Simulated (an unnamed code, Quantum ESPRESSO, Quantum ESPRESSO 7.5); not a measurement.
## Pd: work function by face

Wanted: work functions of Pd face by face, under two functionals.

Program: Quantum ESPRESSO 7.5. Level of theory: plane-wave DFT, PBE, GBRV ultrasoft pseudopotentials (geometry and cross-check by the unnamed code with PAW datasets; geometry under PBE). Results are calculated unless marked as measured.

Experimental background.

“Anisotropic work function of elemental crystals” (2019, arxiv:1902.07811) quotes from earlier work for Pd (clean single-crystal faces): work function of (111) (clean (111) face) 5.67 eV; work function of (100) (clean (100) face) 5.48 eV; work function of (110) (clean (110) face) 5.07 eV.

This is a report of a sequence of runs, with most program output left out.

## (1) The structure

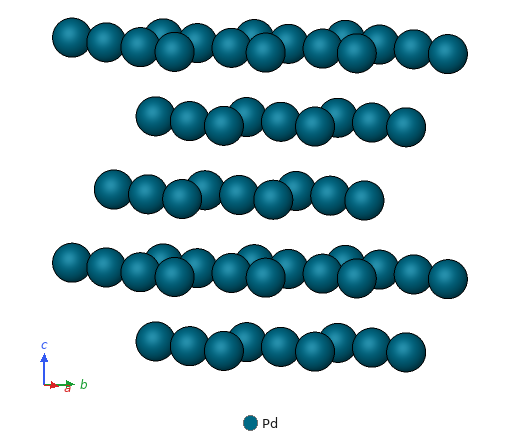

Start, viewed from the side, with the c axis up; palladium blue. 3×3×1 cells are drawn. Some periodic images of atoms are drawn too.

The cell holds 5 atoms: 5 Pd. Its edges and angles: a = 2.751 Å, b = 2.751 Å, c = 24.984 Å, α = 90.0°, β = 90.0°, γ = 60.0°. It derives from Pd. Vacuum lies along c.

## (2) Relaxation with the unnamed code of (111)

The geometry comes first, from a plane-wave PAW code, so that the later runs on this slab share one structure.

The input, input.yaml:

```yaml
crystal:
  lattice:
    - [2.7506453788, 0.0, 0.0]
    - [1.3753226894, 2.3821287749, 0.0]
    - [0.0, 0.0, 24.9835701886]
  atoms:
    - { symbol: Pd, position: [0.6666666667, 0.6666666667, 0.3202104399] }
    - { symbol: Pd, position: [0.0, 0.0, 0.4101052199] }
    - { symbol: Pd, position: [0.3333333333, 0.3333333333, 0.5] }
    - { symbol: Pd, position: [0.6666666667, 0.6666666667, 0.5898947801] }
    - { symbol: Pd, position: [0.0, 0.0, 0.6797895601] }
kpoints:
  mp_grid: { grid: [12, 12, 1] }
hamiltonian:
  xc: pbe
scf:
  occupations: { method: fermi_dirac, width: 0.1 }
  convergence: { dr2_threshold: 1.0e-08 }
efield:
  axis: 3
  dipole_correction: true
  ramp_position: 0.97
  ramp_width: 0.04
relax:
  f_tol: 0.01
  constraints: [{ sites: [2] }]
output:
  write_potential: true
  write_density: true
  volumetric_format: npy
```

Started as:

```bash
$ dft run input.yaml --threads 4 --pin off --max-ram 8192MiB --backend cpu --events-out ev --progress --plain --runs-dir out
```

It took 14 s on 4 threads of Arm Neoverse V2, shared host; peak memory 0.53 GiB.

Step by step:

```
step  energy less that of the first step (eV)  largest force component (eV/Å)
   1                                   0.0000                          0.3156
   2                                  -0.0271                          0.1212
   3                                  -0.0318                          0.0100
```

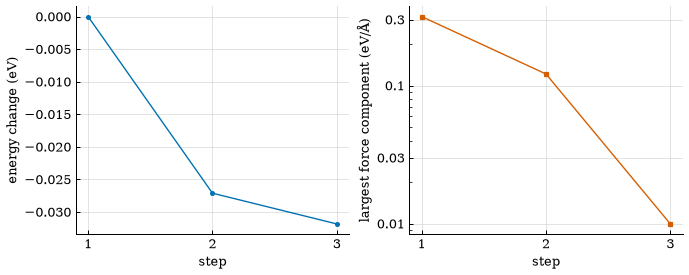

Energy and largest force along the relaxation.

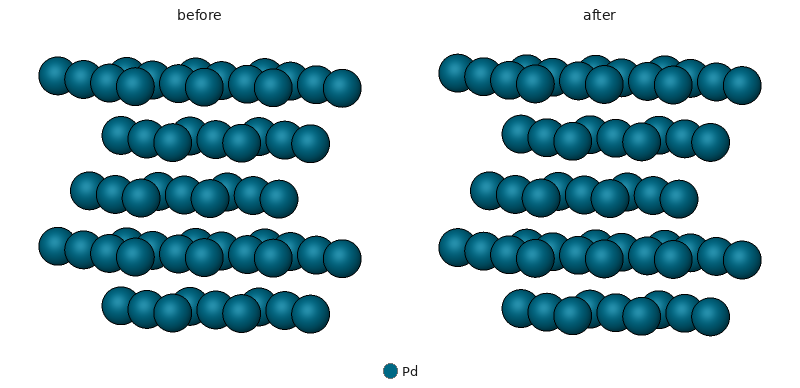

The structure before and after the relaxation, drawn at the same scale.

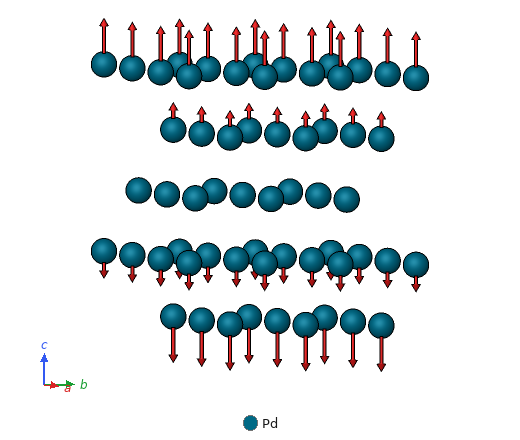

Displacements in the relaxation, exaggerated; the longest in the cell stands for 0.11 Å. 3×3×1 cells are drawn. Some periodic images of atoms are drawn too.

The atoms that moved most (Å):

| atom | dx | dy | dz | length |
| --- | --- | --- | --- | --- |
| Pd5 | 0.000 | 0.000 | 0.109 | 0.109 |
| Pd1 | 0.000 | 0.000 | -0.109 | 0.109 |
| Pd4 | 0.000 | 0.000 | 0.052 | 0.052 |
| Pd2 | 0.000 | 0.000 | -0.052 | 0.052 |

The relaxed structure:

```xyz
5
Lattice="2.7506 0.0000 0.0000 1.3753 2.3821 0.0000 0.0000 0.0000 24.9836" Properties=species:S:1:pos:R:3
Pd    2.7506    1.5881    7.8911
Pd    0.0000    0.0000   10.1941
Pd    1.3753    0.7940   12.4918
Pd    2.7506    1.5881   14.7895
Pd    0.0000    0.0000   17.0925
```

The relaxation lowers the energy by 6 meV an atom. Held were the atoms numbered 3; the forces quoted are those on the free ones.

This step gave:

```
free energy                     : -34863.3339 eV
energy at zero smearing         : -34863.1648 eV
smearing term TS                : 0.3383 eV
Fermi energy                    : 6.036 eV
symmetry operations             : 6
work function of the upper face : 5.252 eV
work function of the lower face : 5.253 eV
dipole along the normal         : 3.46e-5 e·Å
```

## (3) Self-consistent run of (111), PBE

Both faces of the slab are alike, so a plain periodic cell serves and symmetry is kept.

Level of this step: plane-wave DFT, PBE, GBRV ultrasoft pseudopotentials (Quantum ESPRESSO 7.5).

The input, 111.pbe.in:

```
&control
  prefix = '111.pbe'
  outdir = './out'
  pseudo_dir = './pseudo'
  calculation = 'scf'
  tprnfor = .true.
/
&system
  ibrav = 0
  nat = 5
  ntyp = 1
  ecutwfc = 40
  ecutrho = 200
  occupations = 'smearing'
  smearing = 'mv'
  degauss = 0.02
/
&electrons
  conv_thr = 1e-07
  mixing_beta = 0.4
  electron_maxstep = 120
  mixing_mode = 'local-TF'
/
ATOMIC_SPECIES
  Pd  106.4200  pd_pbe_v1.4.uspp.F.UPF
CELL_PARAMETERS angstrom
  2.75064537883287 0.00000000000000 0.00000000000000
  1.37532268941643 2.38212877487154 0.00000000000000
  0.00000000000000 0.00000000000000 24.98357018860000
ATOMIC_POSITIONS crystal
  Pd  0.666666666667 0.666666666667 0.315852043282
  Pd  -0.000000000000 0.000000000000 0.408031980735
  Pd  0.333333333333 0.333333333333 0.500000000000
  Pd  0.666666666667 0.666666666667 0.591968071299
  Pd  0.000000000000 -0.000000000000 0.684147981818
K_POINTS automatic
  12 12 1 0 0 0
```

Started as:

```bash
$ OMP_NUM_THREADS=1 mpirun -n 4 pw.x -nk 4 -in 111.pbe.in > 111.pbe.out
```

Read from the output:

```
free energy  : -13516.2971 eV
Fermi energy : 5.536 eV
```

## (4) Electrostatic potential of (111)

The vacuum level is read from the electrostatic potential (plot_num = 11), averaged over planes.

The input, 111.pbe.pot.in:

```
&inputpp
  prefix = '111.pbe'
  outdir = './out'
  filplot = '111.pbe.pot.dat'
  plot_num = 11
/
```

Started as:

```bash
$ OMP_NUM_THREADS=1 mpirun -n 4 pp.x -in 111.pbe.pot.in > 111.pbe.pot.out
```

Numbers from this step:

```
work function of the upper face                                       : 5.264 eV
slope of the potential above                                          : 2.10e-4 eV/Å
upper vacuum line continued to the top atoms, over the Fermi level    : 5.263 eV
work function of the lower face                                       : 5.265 eV
slope of the potential below                                          : -1.23e-4 eV/Å
lower vacuum line continued to the bottom atoms, over the Fermi level : 5.264 eV
```

The potential energy, planar mean oscillates, so the rows of the table below give means over windows of 2.31 Å about each position, cut where the curve ends. Its maxima inside the range that stand out by 2 % of the span (Å: eV): 9.0: 1.29, 11.3: 1.05, 13.6: 1.05, 16.0: 1.29. Its minima: 7.9: -12.0, 10.2: -12.1, 12.5: -12.1, 14.8: -12.1, 17.1: -12.0.

Electrostatic potential energy of an electron; zero at the Fermi level. Table of potential energy, planar mean by z; means over each step:

```
z (Å)  potential energy, planar mean (eV)
 1.16                                5.26
 3.46                                5.26
 5.77                                4.61
 8.08                               -5.42
10.39                               -5.68
12.70                               -5.73
15.01                               -5.64
17.32                               -5.04
19.63                                5.06
21.94                                5.26
24.25                                5.26
```

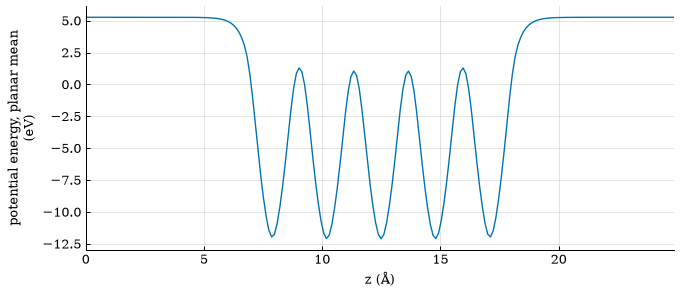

Potential energy, planar mean against z.

## (5) Ground state of (111), PBEsol

The same atoms under a second functional.

Level of this step: plane-wave DFT, PBEsol, GBRV ultrasoft pseudopotentials (Quantum ESPRESSO 7.5).

111.pbesol.in, as its differences from the input of step 3:

```diff
@@ -1,3 +1,3 @@
 &control
-  prefix = '111.pbe'
+  prefix = '111.pbesol'
   outdir = './out'
@@ -24,3 +24,3 @@
 ATOMIC_SPECIES
-  Pd  106.4200  pd_pbe_v1.4.uspp.F.UPF
+  Pd  106.4200  pd_pbesol_v1.4.uspp.F.UPF
 CELL_PARAMETERS angstrom
```

Started as:

```bash
$ OMP_NUM_THREADS=1 mpirun -n 4 pw.x -nk 4 -in 111.pbesol.in > 111.pbesol.out
```

Read from the output:

- free energy: -13511.6847 eV
- Fermi energy: 5.39 eV

## (6) Potential by pp.x of (111)

The input, 111.pbesol.pot.in:

```
&inputpp
  prefix = '111.pbesol'
  outdir = './out'
  filplot = '111.pbesol.pot.dat'
  plot_num = 11
/
```

Started as:

```bash
$ OMP_NUM_THREADS=1 mpirun -n 4 pp.x -in 111.pbesol.pot.in > 111.pbesol.pot.out
```

Numbers from this step:

* work function of the upper face: 5.399 eV
* slope of the potential above: 1.86e-4 eV/Å
* upper vacuum line continued to the top atoms, over the Fermi level: 5.398 eV
* work function of the lower face: 5.399 eV
* slope of the potential below: -1.08e-4 eV/Å
* lower vacuum line continued to the bottom atoms, over the Fermi level: 5.399 eV

On (111) the work function under PBEsol lies +0.13 eV from PBE's.

## (7) Relaxation with the unnamed code of (100)

Level of this step: plane-wave DFT, PBE, unnamed-code PAW (unnamed code).

input.yaml, the sections that differ from step 2:

```yaml
crystal:
  lattice:
    - [2.7506453788, 0.0, 0.0]
    - [0.0, 2.7506453788, 0.0]
    - [0.0, 0.0, 23.78]
  atoms:
    - { symbol: Pd, position: [0.0, 0.0, 0.3364171573] }
    - { symbol: Pd, position: [0.5, 0.5, 0.4182085786] }
    - { symbol: Pd, position: [0.0, 0.0, 0.5] }
    - { symbol: Pd, position: [0.5, 0.5, 0.5817914214] }
    - { symbol: Pd, position: [0.0, 0.0, 0.6635828427] }
# kpoints, hamiltonian, scf, efield, relax, output: as in step 2
```

Started as:

```bash
$ dft run input.yaml --threads 4 --pin off --max-ram 8192MiB --backend cpu --events-out ev --progress --plain --runs-dir out
```

Run time: 21 s. Hardware: 4 threads; peak memory 0.56 GiB; 80 s of CPU time.

Relaxation path:

| step | energy less that of the first step (eV) | largest force component (eV/Å) |
| --- | --- | --- |
| 1 | 0.0000 | 0.2083 |
| 2 | -0.0249 | 0.0762 |
| 3 | -0.0280 | 0.0038 |

Forces are held to the 8 operations that the run works with; a distortion that breaks them can't arise in this run.

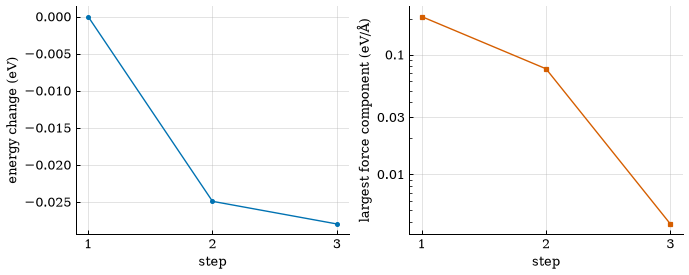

Energy and largest force along the relaxation.

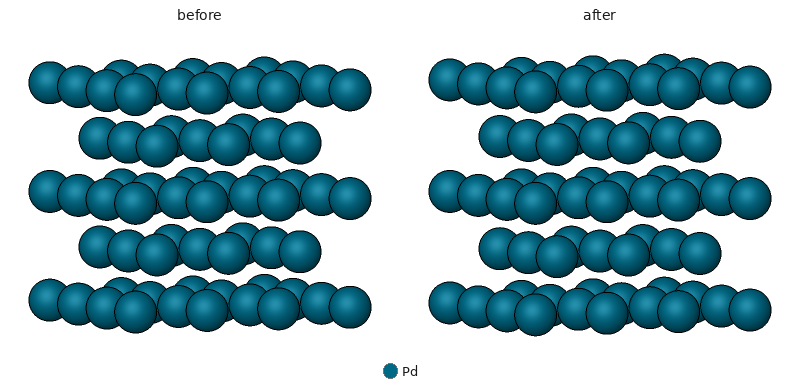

The structure before and after the relaxation, drawn at the same scale.

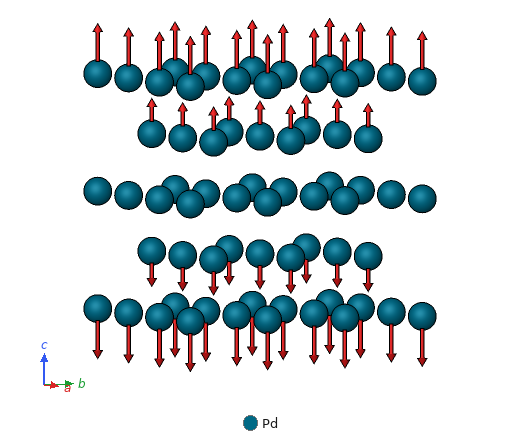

Displacements in the relaxation, exaggerated; the longest in the cell stands for 0.10 Å. 3×3×1 cells are drawn. Some periodic images of atoms are drawn too.

The atoms that moved most (Å):

| atom | dx | dy | dz | length |
| --- | --- | --- | --- | --- |
| Pd5 | 0.000 | 0.000 | 0.100 | 0.100 |
| Pd1 | 0.000 | 0.000 | -0.100 | 0.100 |
| Pd4 | 0.000 | 0.000 | 0.062 | 0.062 |
| Pd2 | 0.000 | 0.000 | -0.062 | 0.062 |

The relaxation lowers the energy by 6 meV an atom. Held were the atoms numbered 3; the forces quoted are those on the free ones.

Numbers from this step:

```
free energy                     : -34862.9732 eV
energy at zero smearing         : -34862.8097 eV
smearing term TS                : 0.3271 eV
Fermi energy                    : 5.113 eV
symmetry operations             : 8
work function of the upper face : 5.096 eV
work function of the lower face : 5.096 eV
dipole along the normal         : 1.11e-5 e·Å
```

## (8) SCF with pw.x of (100), PBE

Level of this step: plane-wave DFT, PBE, GBRV ultrasoft pseudopotentials (Quantum ESPRESSO 7.5).

The input, 100.pbe.in:

```
&control
  prefix = '100.pbe'
  outdir = './out'
  pseudo_dir = './pseudo'
  calculation = 'scf'
  tprnfor = .true.
/
&system
  ibrav = 0
  nat = 5
  ntyp = 1
  ecutwfc = 40
  ecutrho = 200
  occupations = 'smearing'
  smearing = 'mv'
  degauss = 0.02
/
&electrons
  conv_thr = 1e-07
  mixing_beta = 0.4
  electron_maxstep = 120
  mixing_mode = 'local-TF'
/
ATOMIC_SPECIES
  Pd  106.4200  pd_pbe_v1.4.uspp.F.UPF
CELL_PARAMETERS angstrom
  2.75064537880000 0.00000000000000 0.00000000000000
  0.00000000000000 2.75064537880000 0.00000000000000
  0.00000000000000 0.00000000000000 23.78000000000000
ATOMIC_POSITIONS crystal
  Pd  0.000000000000 0.000000000000 0.332218194508
  Pd  0.500000000000 0.500000000000 0.415586101500
  Pd  0.000000000000 0.000000000000 0.500000000000
  Pd  0.500000000000 0.500000000000 0.584413899914
  Pd  0.000000000000 0.000000000000 0.667781813061
K_POINTS automatic
  12 12 1 0 0 0
```

Started as:

```bash
$ OMP_NUM_THREADS=1 mpirun -n 4 pw.x -nk 4 -in 100.pbe.in > 100.pbe.out
```

This step gave:

* free energy: -13515.9401 eV
* Fermi energy: 4.649 eV

## (9) Potential by pp.x of (100)

The input, 100.pbe.pot.in:

```
&inputpp
  prefix = '100.pbe'
  outdir = './out'
  filplot = '100.pbe.pot.dat'
  plot_num = 11
/
```

Started as:

```bash
$ OMP_NUM_THREADS=1 mpirun -n 4 pp.x -in 100.pbe.pot.in > 100.pbe.pot.out
```

This step gave:

- work function of the upper face: 5.121 eV
- slope of the potential above: 1.64e-4 eV/Å
- upper vacuum line continued to the top atoms, over the Fermi level: 5.120 eV
- work function of the lower face: 5.121 eV
- slope of the potential below: -1.13e-4 eV/Å
- lower vacuum line continued to the bottom atoms, over the Fermi level: 5.120 eV

The potential energy, planar mean oscillates, so the rows of the table below give means over windows of 1.98 Å about each position, cut where the curve ends. Its maxima inside the range that stand out by 2 % of the span (Å: eV): 8.9: -0.899, 10.9: -0.853, 12.9: -0.853, 14.9: -0.899. Its minima: 7.9: -9.61, 9.9: -9.69, 11.9: -9.79, 13.9: -9.69, 15.9: -9.61.

Electrostatic potential energy of an electron; zero at the Fermi level. Table of potential energy, planar mean by z; means over each step:

```
z (Å)  potential energy, planar mean (eV)
 0.99                                5.12
 2.97                                5.12
 4.95                                5.07
 6.93                              -0.650
 8.91                               -5.57
10.89                               -5.58
12.87                               -5.58
14.85                               -5.57
16.83                              -0.795
18.81                                5.07
20.79                                5.12
22.77                                5.12
```

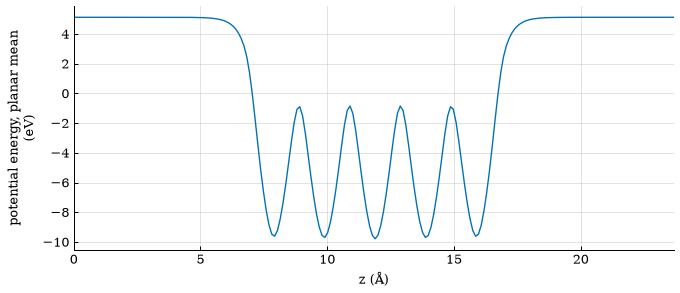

Potential energy, planar mean against z.

## (10) Self-consistent run of (100), PBEsol

Level of this step: plane-wave DFT, PBEsol, GBRV ultrasoft pseudopotentials (Quantum ESPRESSO 7.5).

100.pbesol.in, as its differences from the input of step 8:

```diff
@@ -1,3 +1,3 @@
 &control
-  prefix = '100.pbe'
+  prefix = '100.pbesol'
   outdir = './out'
@@ -24,3 +24,3 @@
 ATOMIC_SPECIES
-  Pd  106.4200  pd_pbe_v1.4.uspp.F.UPF
+  Pd  106.4200  pd_pbesol_v1.4.uspp.F.UPF
 CELL_PARAMETERS angstrom
```

Started as:

```bash
$ OMP_NUM_THREADS=1 mpirun -n 4 pw.x -nk 4 -in 100.pbesol.in > 100.pbesol.out
```

This step gave:

- free energy: -13511.2245 eV
- Fermi energy: 4.508 eV

## (11) Potential by pp.x of (100)

The input, 100.pbesol.pot.in:

```
&inputpp
  prefix = '100.pbesol'
  outdir = './out'
  filplot = '100.pbesol.pot.dat'
  plot_num = 11
/
```

Started as:

```bash
$ OMP_NUM_THREADS=1 mpirun -n 4 pp.x -in 100.pbesol.pot.in > 100.pbesol.pot.out
```

Numbers from this step:

* work function of the upper face: 5.244 eV
* slope of the potential above: 1.44e-4 eV/Å
* upper vacuum line continued to the top atoms, over the Fermi level: 5.244 eV
* work function of the lower face: 5.244 eV
* slope of the potential below: -9.80e-5 eV/Å
* lower vacuum line continued to the bottom atoms, over the Fermi level: 5.244 eV

On (100) the work function under PBEsol lies +0.12 eV from PBE's.

(Continued in part 2 of 2.)

[Logs are printed without paths, hosts, clocks, repeated set-up lines and the standing remarks that a program may print on its own settings, such as how far it seeks lower states.]

[Hosts, paths, dates, database ids (printed as entryN), source tags and the programs' standing remarks are cut or masked in the printed files.]

[Maps of the electrostatic potential energy from the unnamed code leave out the sawtooth potential of an applied field or a dipole correction, so their vacuum need not be flat; planar profiles and work functions include it.]
